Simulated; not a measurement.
Run report: CH4, single-point calculation

System: CH4.
Method: RKS wB97M-V/def2-TZVPP.

The geometry comes from this level: PBE0-D4/def2-TZVP.

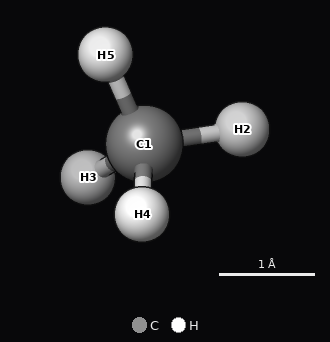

**Figure 1.** The input geometry (ball-and-stick view, seen at a tilt; atoms are numbered from 1 in the order of the input). Bond lengths as drawn: C–H 1.09 Å.

The input
```yaml
crystal:
  periodic: [false, false, false]
  atoms:
    - {symbol: C, position_ang: [-0.063441, -0.406139, 1.911454]}
    - {symbol: H, position_ang: [0.115141, 0.569539, 1.460550]}
    - {symbol: H, position_ang: [0.717189, -1.099085, 1.598995]}
    - {symbol: H, position_ang: [-0.052379, -0.312150, 2.996934]}
    - {symbol: H, position_ang: [-1.033745, -0.783001, 1.589466]}
basis:
  gaussian: {orbitals: def2-TZVPP}
hamiltonian: {xc: {name: wB97M-V}}
```

Run as:
```bash
dft run in.yaml --threads 4 --pin off --events-out ev --progress --plain --max-ram 9574MiB
```

The program's output
```
Functional definition: wB97M-V
  name "wB97M-V"
  cite "Mardirossian & Head-Gordon, J. Chem. Phys. 144, 214110 (2016) doi:10.1063/1.4952647"
  cite "Becke, J. Chem. Phys. 107, 8554 (1997) doi:10.1063/1.475007"
  cite "Vydrov & Van Voorhis, J. Chem. Phys. 133, 244103 (2010) doi:10.1063/1.3521275"
  # Of w^i u^j: cxij and so on, Table III.
  parameter omega = 0.3/bohr
  parameter cx = 0.15
  parameter cx01 = 1.007
  parameter cx10 = 0.259
  parameter css00 = 0.443
  parameter css04 = -1.437
  parameter css10 = -4.535
  parameter css20 = -3.390
  parameter css43 = 4.278
  parameter cos00 = 1.000
  parameter cos10 = 1.358
  parameter cos20 = 2.924
  parameter cos21 = -8.812
  parameter cos60 = -1.390
  parameter cos61 = 9.142
  parameter b = 6.0
  parameter c = 0.01
  gx(w, u) = 1 - cx + cx01*u + cx10*w
  gss(w, u) = css00 + css04*u^4 + css10*w + css20*w^2 + css43*w^4*u^3
  gos(w, u) = cos00 + cos10*w + (cos20 + cos21*u)*w^2 + (cos60 + cos61*u)*w^6
  exchange = spin_sum(e_x_unif_sr(omega)*gx(b97_w, b97_u_x)) + cx*exact_x_sr(omega) + exact_x_lr(omega)
  correlation = spin_sum(e_c_pw_mod_same_spin*gss(b97_w, b97_u_same))
      + integral(e_c_pw_mod_opposite_spin*gos(b97_w_opposite, b97_u_opposite)) + vv10(b, c)
416 factors; their error is unknown
123 factors; integrals over basis functions are off by at most 1.3e-5 eV
mean field evaluation 1: about -1099.4738 eV, gradient 3.4e1 eV
mean field evaluation 2: about -1100.6513 eV, gradient 2.3e1 eV
mean field evaluation 4: about -1101.8680 eV, gradient 1.1e-1 eV
mean field evaluation 8: about -1101.8652 eV, gradient 3.1e-2 eV
mean field -1101.86520139 eV, -40.4927992802 hartree, gradient 1.9e-5 eV, S^2 0.000000; 0 other end points of the search recorded, 0 dependent functions left out
reference -1101.86523394 eV, -40.4928004762 hartree; 5, 5 occupied and 82, 82 virtual orbitals, 416 factors
Total energy: -1101.86523394 eV, -40.4928004762 hartree
```

Summary

| quantity | value |
| --- | --- |
| outcome | converged |
| total energy | −1101.8652 eV |
| SCF solution under orbital rotations | stable |
| hardware | 4 threads of Intel Xeon @ 2.50GHz, 180 GiB of memory available, shared host |
| wall time | 1.4 s (CPU time 4 s) |
| peak memory | 0.56 GiB |
